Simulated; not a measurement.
# LiF (Griceite, Fm-3m): ε∞ across the axis, mean against strain, fitted and tested on a withheld row

System: LiF (Griceite, Fm-3m), 1 Li and 1 F in the cell. From the study “LiF (Griceite, Fm-3m): modes against biaxial strain in the (111) plane”.

Method: DFT PBE, scalar-relativistic, plane waves, PAW; PAW set soft_1. Settings shared by all rows: cutoff 420 eV. Only the zone centre was solved, so an instability at another wavevector cannot show here.

Stress is positive in compression; energies are extrapolated to zero smearing, and E0 is that at rest; the axis is the normal of the plane; the edges not held and the atoms are relaxed in each cell.

Results; the value marked ? is withheld:

```tsv
strain (%)	ε∞ across the axis, mean
-4	2.0607
-3	2.0574
-2	2.0543
-1	?
0	2.0484
1	2.0456
2	2.0430
3	2.0405
4	2.0382
```

Q: What ε∞ across the axis, mean should the row at strain = -1 % hold? Fit a suitable law to the other rows.

**Law.** No simple law fixes how ε∞ follows the strain; it is smooth while the state stays the same, so a cubic is fitted. In symbols, ε∞ = c0 + c1 x + c2 x² + c3 x³, x in %.

**Fit.** Least squares on 8 rows gives c0 = 2.04838, c1 = -0.0028284, c2 = 6.6346e-5 and c3 = 1.0380e-6.

```tsv
strain (%)	computed	fit	computed − fit
-4	2.0607	2.06069	0.00001
-3	2.0574	2.05743	-0.00003
-2	2.0543	2.05429	0.00001
0	2.0484	2.04838	0.00002
1	2.0456	2.04562	-0.00002
2	2.0430	2.04300	0.00000
3	2.0405	2.04052	-0.00002
4	2.0382	2.03819	0.00001
```

At zero strain ε∞ changes by -0.138 % for each percent of strain.

**Prediction.** At strain = -1 % the law predicts 2.05127. The computed value is 2.0513, within one unit of its last digit of the prediction. The row lies between fitted rows, so this is an interpolation. The miss is of the size of the rounding of the printed values.

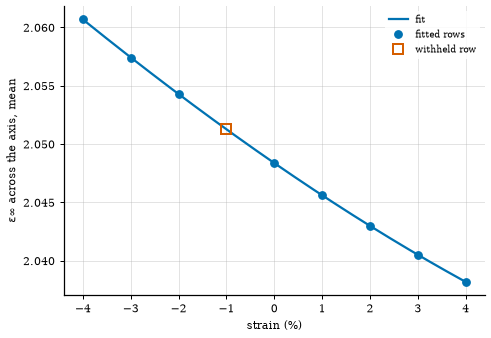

The rows, the fitted law and the withheld row.

Measured cost of this study's runs, whether or not they are used above (PBE, LiF, 2 atoms, cutoff 420 eV), all on 4 threads of Arm Neoverse N1, shared host:

| run | k-mesh | runs | wall time |
| --- | --- | --- | --- |
| cell relaxation | 10×10×10 | 1 | 2.4 s |
| cell relaxation | 12×12×12 | 9 | 2 to 7.1 s each |
| DFPT phonons | 12×12×12 | 9 | 4.7 to 13 s each |

[Logs are printed without paths, hosts, clocks, repeated set-up lines and the standing remarks that a program may print on its own settings, such as how far it seeks lower states.]

[Hosts, paths, dates, database ids (printed as entryN), source tags and the programs' standing remarks are cut or masked in the printed files.]
